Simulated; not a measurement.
LaCo5, space group P6/mmm: site moment.

Level of theory: PBEsol; plane-wave spin-polarised DFT, collinear, default PAW files, self-consistent single point. Run with cutoff 420 eV, 5×10×12 k-mesh, Fermi-Dirac occupations, smearing width 0.1 eV, search for lower states off, initial order antiferro q=(1/2,1/2,0) +-+-+-+-+-, supercell matrix ([2, 0, 0], [1, 1, 0], [0, 0, 1]), start orbitals atoms, starting moments 0 0 2 -2 2 -2 2 -2 2 -2 2 -2 μB. Functional: PBEsol. The state is antiferromagnetic and need not be the lowest. The cell is a database entry; whether it is the phase that this substance takes at low temperature was not checked, so the results belong to this structure alone. The program's own search for lower states was off in the run that this rests on.

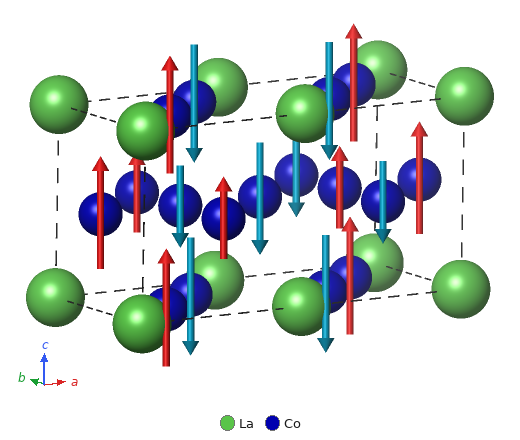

Site moment as arrows, the longest 1.36 μB. Up and down stand for the sign. Arrows give size and sign along the axis of quantisation, drawn up and down the page. The two directions have two colours. Some periodic images of atoms are drawn too.

Describe the result.

Of the site moment by atom, the largest in size is 1.36 μB, on Co3. Opposed moments of equal size cancel, so the cell has no net moment. Symmetry leaves 4 kinds of site among the 12 atoms, and equivalent atoms carry values of equal size.

Measured cost: 3.9 min on 4 threads of Arm Neoverse V1, shared host (SCF, PBEsol, spin-polarised, LaCo5, 12 atoms, k-mesh 5×10×12, cutoff 420 eV).

[Hosts, paths, dates, database ids (printed as entryN), source tags and the programs' standing remarks are cut or masked in the printed files.]

[Where a cell is said to come from a database of computed structures, the database is the Materials Project.]
